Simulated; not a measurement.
# MoS₂: electron bands

A single layer of MoS₂ with a hexagonal cell, 3.1 Å from its lowest to its highest nuclei, with a = 3.185 Å in the plane. These bands were calculated with the PBE functional (a plane-wave cutoff of 420 eV and 10 × 10 × 1 k-points). Zero is the top of the valence band.

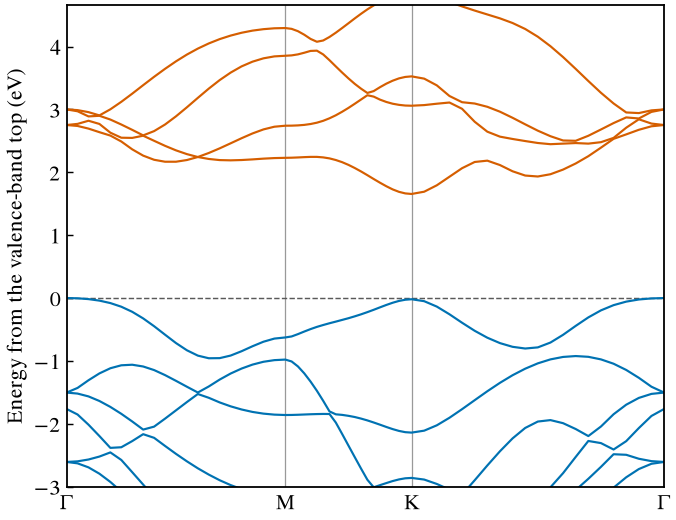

**Where on the path is the highest filled state?** At Γ.

**Where does the lowest empty state lie?** At K.

**Is the gap on this path direct, and how large is it?** Indirect, 1.66 eV; the smallest vertical gap is 1.68 eV.

PBE as a rule gives too small a gap, so the measured one is probably larger. Spin–orbit coupling isn't included.

Measured cost: 2.3 s on 4 threads of Intel Xeon Platinum 8375C at 2.90GHz (Ice Lake), shared host (SCF and bands, PBE, MoS2, 3 atoms, k-mesh 10×10×1, cutoff 420 eV).
